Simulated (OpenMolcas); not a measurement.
## Multiconfigurational calculation, with input and output: Mn⁴⁺

- system: Mn⁴⁺, among 4 point charges of −1.3 e at 1.8 Å, tetrahedron (Td), whose field is part of the energies.
- method: state-averaged SS-CASPT2, IPEA shift 0.25, imaginary shift 0.1 hartree, closed shells 3s 3p correlated, active space 3 electrons in the shell 3d, basis ANO-RCC-VTZP, DKH2 scalar Hamiltonian, spin-orbit coupling by RASSI with atomic mean-field integrals (OpenMolcas)

**Input file**
```
&GATEWAY
Coord
1

Mn 0.0 0.0 0.0
Basis=ANO-RCC-VTZP
Group=NoSym
NoMove
AngMom=0.0 0.0 0.0
AMFI
XField
4 Angstrom 0
1.039230 1.039230 1.039230 -1.300000
1.039230 -1.039230 -1.039230 -1.300000
-1.039230 1.039230 -1.039230 -1.300000
-1.039230 -1.039230 1.039230 -1.300000
&SEWARD
&RASSCF
FileOrb=start.orb
Symmetry=1
Spin=4
nActEl=3 0 0
Inactive=9
Ras2=5
CIRoot=10 10 1
SDav=10
CIMx=300
Iter=120 100
PrWF=0.3
OrbListing=Nothing
MaxOrb=0
>>> COPY $Project.JobIph JOB001
&RASSCF
FileOrb=start.orb
Symmetry=1
Spin=2
nActEl=3 0 0
Inactive=9
Ras2=5
CIRoot=40 40 1
SDav=40
CIMx=300
Iter=120 100
PrWF=0.3
OrbListing=Nothing
MaxOrb=0
>>> COPY $Project.JobIph JOB002
&RASSI
NrOfJobIphs=2 10 40
1 2 3 4 5 6 7 8 9 10
1 2 3 4 5 6 7 8 9 10 11 12 13 14 15 16 17 18 19 20 21 22 23 24 25 26 27
28 29 30 31 32 33 34 35 36 37 38 39 40
IphNames
JOB001
JOB002
EJob
SpinOrbit
DIPRint=1.0
SOCoupling=1000.0
Subsets=2
Property=9
'ANGMOM' 1 'ANGMOM' 2 'ANGMOM' 3 'MLTPL  1' 1 'MLTPL  1' 2 'MLTPL  1' 3
'AMFI' 1 'AMFI' 2 'AMFI' 3
SOProperty=3
'ANGMOM' 1 'ANGMOM' 2 'ANGMOM' 3
>>> COPY JOB001 $Project.JobIph
&CASPT2
Multistate=10 1 2 3 4 5 6 7 8 9 10
NoMult
Frozen=5
IPEA=0.25
Imaginary=0.1
MaxIter=60
WThr=0.0 0.3 0.05
PrWF=0.5
NoMix
>>> COPY JOB002 $Project.JobIph
&CASPT2
Multistate=40 1 2 3 4 5 6 7 8 9 10 11 12 13 14 15 16 17 18 19 20 21 22
23 24 25 26 27 28 29 30 31 32 33 34 35 36 37 38 39 40
NoMult
Frozen=5
IPEA=0.25
Imaginary=0.1
MaxIter=60
WThr=0.0 0.3 0.05
PrWF=0.5
NoMix
```

The file start.orb holds starting orbitals from an earlier step. A driver script formed the levels outside the program, from RASSI's spin-orbit matrix and the CASPT2 energies (for multi-state variants, the effective Hamiltonian), averaged over the components of each term or state. The log and the time are those of the CASPT2 step.

Command:
```bash
OMP_NUM_THREADS=1 MOLCAS_MEM=1689 MOLCAS_PROJECT=a pymolcas a.inp > a.log  # once for each step of the input, in one work folder
```

**Output (extracts)**
```
--- CASPT2 ---
Orbital specifications:
      -----------------------

      Symmetry species                           1
                                                 a
      Frozen orbitals                            5
      Inactive orbitals                          4
      Active orbitals                            5
      Secondary orbitals                        45
      Deleted orbitals                           0
      Number of basis functions                 59
Type of calculation                        SS-CASPT2
      Fock operator                              state-specific
      IPEA shift                                 0.25
      Real shift                                 0.00
      Imaginary shift                            0.10
      The input orbitals will be transformed to quasi-canonical
Reference energy:       -1159.6797463352
      E2 (Non-variational):      -0.3246758468
      Shift correction:          -0.0000552324
      E2 (Variational):          -0.3247310792
      Total energy:           -1160.0044774144
      Residual norm:              0.0000004018
      Reference weight:           0.96257
      Contributions to the CASPT2 correlation energy
      Active & Virtual Only:         -0.0190614082
      One Inactive Excited:          -0.1491895938
      Two Inactive Excited:          -0.1564248448
Reference energy:       -1159.6797463352
      E2 (Non-variational):      -0.3246670834
      Shift correction:          -0.0000552246
      E2 (Variational):          -0.3247223080
      Total energy:           -1160.0044686431
      Residual norm:              0.0000004008
      Reference weight:           0.96257
      Contributions to the CASPT2 correlation energy
      Active & Virtual Only:         -0.0190594173
      One Inactive Excited:          -0.1491858177
      Two Inactive Excited:          -0.1564218484
::    CASPT2 Root  1     Total energy:  -1160.00447741
::    CASPT2 Root  2     Total energy:  -1160.00446864
::    CASPT2 Root  3     Total energy:  -1160.00448203
::    CASPT2 Root  4     Total energy:  -1160.00237944
::    CASPT2 Root  5     Total energy:  -1160.00084623
::    CASPT2 Root  6     Total energy:  -1160.00298711
::    CASPT2 Root  7     Total energy:  -1159.99408207
::    CASPT2 Root  8     Total energy:  -1159.92795935
::    CASPT2 Root  9     Total energy:  -1159.92783494
::    CASPT2 Root 10     Total energy:  -1159.92792215
--- CASPT2 ---
Orbital specifications:
      -----------------------

      Symmetry species                           1
                                                 a
      Frozen orbitals                            5
      Inactive orbitals                          4
      Active orbitals                            5
      Secondary orbitals                        45
      Deleted orbitals                           0
      Number of basis functions                 59
Type of calculation                        SS-CASPT2
      Fock operator                              state-specific
      IPEA shift                                 0.25
      Real shift                                 0.00
      Imaginary shift                            0.10
      The input orbitals will be transformed to quasi-canonical
Reference energy:       -1159.5852870891
      E2 (Non-variational):      -0.3385553090
      Shift correction:          -0.0000646816
      E2 (Variational):          -0.3386199906
      Total energy:           -1159.9239070797
      Residual norm:              0.0000003817
      Reference weight:           0.95956
      Contributions to the CASPT2 correlation energy
      Active & Virtual Only:         -0.0252505071
      One Inactive Excited:          -0.1541321320
      Two Inactive Excited:          -0.1591726699
Reference energy:       -1159.5852870891
      E2 (Non-variational):      -0.3385571542
      Shift correction:          -0.0000646840
      E2 (Variational):          -0.3386218383
      Total energy:           -1159.9239089274
      Residual norm:              0.0000003818
      Reference weight:           0.95956
      Contributions to the CASPT2 correlation energy
      Active & Virtual Only:         -0.0252503922
      One Inactive Excited:          -0.1541339350
      Two Inactive Excited:          -0.1591728271
::    CASPT2 Root  1     Total energy:  -1159.92390708
::    CASPT2 Root  2     Total energy:  -1159.92390893
::    CASPT2 Root  3     Total energy:  -1159.92495636
::    CASPT2 Root  4     Total energy:  -1159.92491686
::    CASPT2 Root  5     Total energy:  -1159.92497755
::    CASPT2 Root  6     Total energy:  -1159.92330893
::    CASPT2 Root  7     Total energy:  -1159.92337412
::    CASPT2 Root  8     Total energy:  -1159.92342670
::    CASPT2 Root  9     Total energy:  -1159.92267235
::    CASPT2 Root 10     Total energy:  -1159.89874812
::    CASPT2 Root 11     Total energy:  -1159.89885405
::    CASPT2 Root 12     Total energy:  -1159.89872354
::    CASPT2 Root 13     Total energy:  -1159.89244678
::    CASPT2 Root 14     Total energy:  -1159.89234797
::    CASPT2 Root 15     Total energy:  -1159.89245629
::    CASPT2 Root 16     Total energy:  -1159.89202589
::    CASPT2 Root 17     Total energy:  -1159.89172786
::    CASPT2 Root 18     Total energy:  -1159.89190590
::    CASPT2 Root 19     Total energy:  -1159.89193040
::    CASPT2 Root 20     Total energy:  -1159.89192466
::    CASPT2 Root 21     Total energy:  -1159.88887280
::    CASPT2 Root 22     Total energy:  -1159.88885738
::    CASPT2 Root 23     Total energy:  -1159.88887183
::    CASPT2 Root 24     Total energy:  -1159.89282640
::    CASPT2 Root 25     Total energy:  -1159.89263991
::    CASPT2 Root 26     Total energy:  -1159.89126442
::    CASPT2 Root 27     Total energy:  -1159.89121667
::    CASPT2 Root 28     Total energy:  -1159.89125949
::    CASPT2 Root 29     Total energy:  -1159.81899048
::    CASPT2 Root 30     Total energy:  -1159.81910292
```

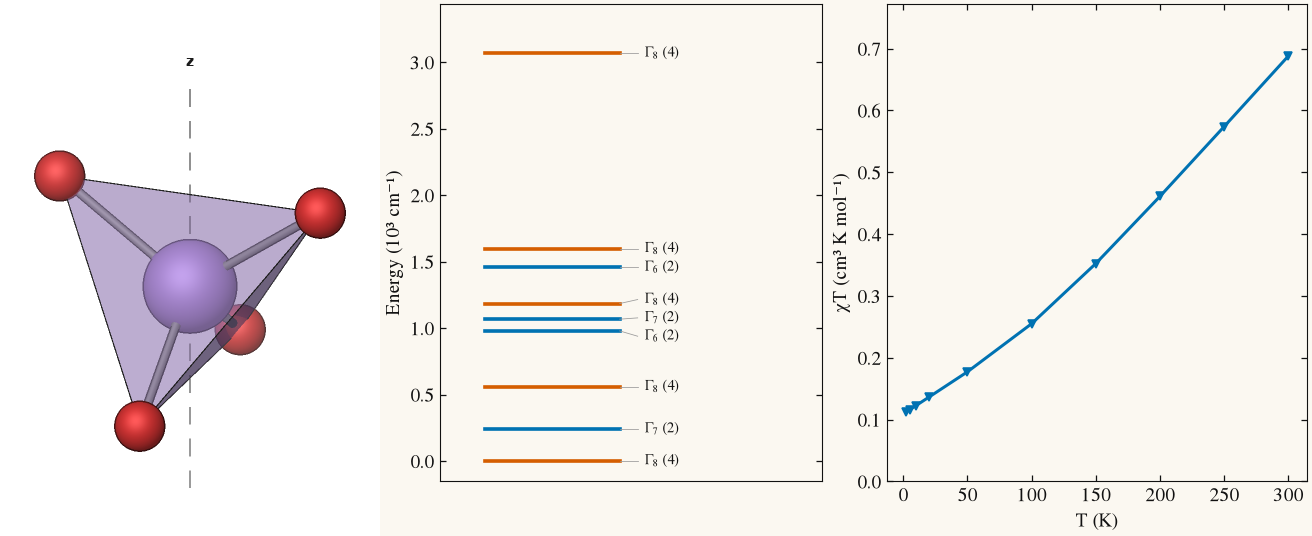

Fig. 1: Mn⁴⁺ (3d³) among 4 point charges of −1.3 e at 1.8 Å, arranged as: tetrahedron (Td), with its levels and susceptibility. Labels give the representation in O, Td, D4 or D3 as the site allows (double group for half-integer spin) where it could be assigned and, in brackets, the degeneracy; spin-free states, where drawn, share the zero of the spin-orbit levels. Powder susceptibility by Van Vleck's formula. The ground level is Γ₈, 4-fold degenerate, 100 % from states of spin multiplicity 4. The next level lies at 240 cm⁻¹ (Γ₇). χT is 0.112 cm³ K mol⁻¹ at 2 K and 0.688 at 300 K, an effective moment of 2.35 μB.

**Results in brief**

```
                                 quantity                                                     value
                                  outcome  converged; degenerate states are split by up to 470 cm⁻¹
      energy of the lowest spin-free term                                       −1160.00448 hartree
    energy of the lowest spin-orbit level                                       −1160.00744 hartree
                CASPT2 correlation energy                                           −0.3247 hartree
largest spread among components of a term                                                469.9 cm⁻¹
                  lowest reference weight                                                     0.954
                                 hardware                                 1 CPU thread, shared host
                                wall time                                                      10 s
```

**Remarks**

The components of ⁴T2, which symmetry makes degenerate, are split by 470 cm⁻¹ in CASPT2, and those of 1 more by over 50 cm⁻¹. This is an artefact; the levels of such states rest on averages and are uncertain by about as much. To bear in mind: point charges lack covalency, field too small at true ligand charges.

Cost: the OpenMolcas run behind this took 10 s on one thread (processor not recorded).
